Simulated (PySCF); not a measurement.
**A series of single points on Cu**

System: Cu (Fm-3m, 1 atom in the cell).
Method: Kohn-Sham DFT of a periodic cell in Gaussian orbitals, PBE, DZVP-MOLOPT-SR/GTH-PBE, no spin polarisation (PySCF 2.14.0).

The 7 runs differ only in the geometry, by an even scaling of the cell at fixed fractional positions. The structure derives from an entry of the Crystallography Open Database.

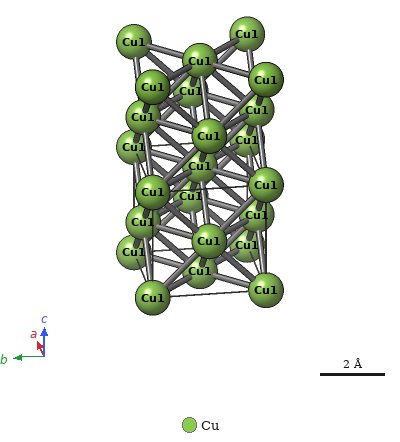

Figure 1. The structure of run 4 (ball-and-stick view of the cell 4 times as large as that of the calculation, set on its symmetry axes, repeated 1 × 1 × 2, seen at an oblique angle; atoms are numbered from 1 in the order of the input). An atom can appear more than once, as a periodic image.

**Input of run 4**
```python
import json
import numpy as np
from pyscf.pbc import gto, scf, dft, df
from pyscf.pbc.tools import pyscf_ase
from ase.io import read

atoms = read('Cu.xyz')
cell = pyscf_ase.cell_from_ase(atoms)
cell.basis = 'DZVP-MOLOPT-SR-GTH-q11'
cell.pseudo = 'GTH-PBE-q11'
cell.ke_cutoff = 174  # hartree
cell.exp_to_discard = 0.02
cell.precision = 1e-08
cell.max_memory = 5880  # MB
cell.verbose = 4
cell.build()

res = {}
kpts = cell.make_kpts([2, 2, 2])
mf = dft.KRKS(cell, kpts, xc='pbe')
mf = mf.multigrid_numint()
mf = mf.smearing(sigma=0.00183747, method='fermi')  # hartree
mf.conv_tol = 1e-07
mf.max_cycle = 60

atoms.calc = pyscf_ase.PySCF(method=mf)
print('ASE energy = %.8f eV' % atoms.get_potential_energy())
mf = atoms.calc.method_scan
res.update(converged=bool(mf.converged), e_tot=mf.e_tot, nelec=cell.nelectron, nao=cell.nao, mesh=list(map(int, cell.mesh)), a=cell.lattice_vectors().tolist(), coords=cell.atom_coords().tolist(),
           mo_energy=[np.real(x).tolist() for x in mf.mo_energy], mo_occ=[np.real(x).tolist() for x in mf.mo_occ])
res.update(e_free=mf.e_free, e_zero=mf.e_zero)
res.update(kpts=cell.get_scaled_kpts(kpts).tolist())
res['parts'] = {k: float(np.real(v)) for k, v in mf.scf_summary.items() if np.isscalar(v)}
json.dump(res, open('results.json', 'w'))
if not mf.converged:
    raise SystemExit('SCF not converged')

print('levels (eV)')
for i, kp in enumerate(res['kpts'][:40]):
    print('k %7.4f %7.4f %7.4f  ' % tuple(kp), ' '.join('%.3f' % (x * 27.211386) for x in res['mo_energy'][i][:11]))

# Mulliken populations
dm, s = np.asarray(mf.make_rdm1()), np.asarray(mf.get_ovlp())
sites = cell.aoslice_by_atom()[:, 2:]
tot = np.einsum('kij,kji->i', dm, s).real / len(kpts)
res['mulliken'] = [cell.atom_charge(i) - tot[a0:a1].sum() for i, (a0, a1) in enumerate(sites)]
print('Mulliken charges', np.round(res['mulliken'], 5))
res['done'] = True
json.dump(res, open('results.json', 'w'))
```

**File Cu.xyz of run 4**
```
1
Lattice="0.0000000000 1.8075000000 1.8075000000 1.8075000000 0.0000000000 1.8075000000 1.8075000000 1.8075000000 0.0000000000" Properties=species:S:1:pos:R:3 pbc="T T T"
Cu     0.0000000000      0.0000000000      0.0000000000
```

Command:
```bash
OMP_NUM_THREADS=4 python -u run.py > log
```

Lattice vectors (Å) and fractional positions of run 4:
```
   0.000000    1.807500    1.807500
   1.807500    0.000000    1.807500
   1.807500    1.807500    0.000000
Cu  0.000000  0.000000  0.000000
```

Run 6 has the same physical settings and fractional positions; its lattice vectors (Å) are:
```
   0.000000    1.831286    1.831286
   1.831286    0.000000    1.831286
   1.831286    1.831286    0.000000
```

**Results, with one run withheld**

```tsv
run	volume per atom (Å³)	free energy per atom, from the lowest run given (meV)
1	11.102	275.89
2	11.338	213.95
3	11.574	159.26
4	11.810	111.11
5	12.047	68.87
6	12.283	?
7	12.519	0.00
```

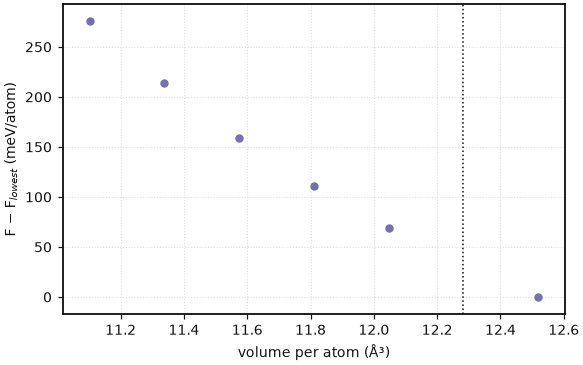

Figure 2. Free energy per atom of the runs given; the dotted line marks run 6.

What should run 6 give?

A cubic polynomial in V^(−2/3) (the Birch–Murnaghan form), fitted to the 6 runs given, misses them by at most 0.06 meV per atom. With x = V^(−2/3) − 0.19385 Å⁻², it reads F = 129.46 + 18216 x + 3.3733e+05 x² + 9.5314e+05 x³ (meV per atom). At run 6 it gives 32.01 meV per atom, and the run itself gives 31.99. The fit has no minimum inside this range.

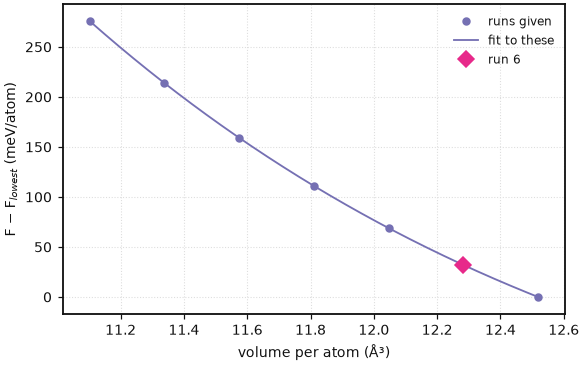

Figure 3. The fit and the withheld run.

**Output, shortened to warnings, some set-up lines, iterations and results (run 6)**
```
[...]
cycle= 1 E= -48.0326016910213  delta_E= 0.182  |g|= 0.473  |ddm|= 4.39
cycle= 2 E= -47.9667614933926  delta_E= 0.0658  |g|= 1.08  |ddm|= 3.61
cycle= 3 E= -48.049223302051  delta_E= -0.0825  |g|= 0.227  |ddm|= 2.54
cycle= 4 E= -48.0525753239311  delta_E= -0.00335  |g|= 0.0666  |ddm|= 0.452
cycle= 5 E= -48.0507925266309  delta_E= 0.00178  |g|= 0.132  |ddm|= 0.392
cycle= 6 E= -48.0528057887904  delta_E= -0.00201  |g|= 0.027  |ddm|= 0.326
cycle= 7 E= -48.0528207790577  delta_E= -1.5e-05  |g|= 0.0121  |ddm|= 0.0286
cycle= 8 E= -48.0528070550984  delta_E= 1.37e-05  |g|= 0.0017  |ddm|= 0.0201
cycle= 9 E= -48.0528026446963  delta_E= 4.41e-06  |g|= 9.25e-05  |ddm|= 0.00352
cycle= 10 E= -48.0528028789674  delta_E= -2.34e-07  |g|= 2.98e-06  |ddm|= 0.000176
cycle= 11 E= -48.0528028863518  delta_E= -7.38e-09  |g|= 1.54e-07  |ddm|= 5.56e-06
    sigma = 0.00183747  Optimized mu = 0.419444126816  entropy = 0.686401216804
nelec by numeric integration = 11.000000000000028
    Total E(T) = -48.052802889781  Free energy = -48.0540641314248  E0 = -48.0534335106029
Extra cycle  E= -48.052802889781  delta_E= -3.43e-09  |g|= 1.16e-06  |ddm|= 2.58e-06
converged SCF energy = -48.052802889781
ASE energy = -1307.58336878 eV
levels (eV)
k  0.0000  0.0000  0.0000   3.169 9.708 9.708 9.708 10.490 10.490 38.236 38.237 38.237 39.398 43.966
k  0.0000  0.0000  0.5000   7.621 9.660 9.660 11.065 11.066 11.350 16.112 34.199 34.200 38.947 41.629
k -0.0000  0.5000  0.0000   7.621 9.660 9.660 11.065 11.066 11.350 16.112 34.199 34.200 38.947 41.629
k  0.0000  0.5000  0.5000   7.831 8.342 11.030 11.217 11.217 13.809 19.474 25.388 25.388 31.926 35.293
k  0.5000 -0.0000 -0.0000   7.621 9.660 9.660 11.065 11.066 11.350 16.112 34.199 34.200 38.947 41.629
k  0.5000  0.0000  0.5000   7.831 8.342 11.030 11.217 11.217 13.809 19.474 25.388 25.388 31.926 35.293
k  0.5000  0.5000  0.0000   7.831 8.342 11.030 11.217 11.217 13.809 19.474 25.388 25.388 31.926 35.293
k  0.5000  0.5000  0.5000   7.620 9.660 9.660 11.064 11.064 11.351 16.111 34.203 34.203 38.947 41.628
Mulliken charges [0.]
```

Notes: Points of doubt noted for this run: coarse mesh. The k-point mesh is coarse for a cell of this size, so the results may not be converged.

Timing: 7 timed runs behind this took 39 to 52 s of wall time each (median 44 s), on 4 threads of Intel Xeon 6975P-C (Granite Rapids). The hosts were shared with other jobs.
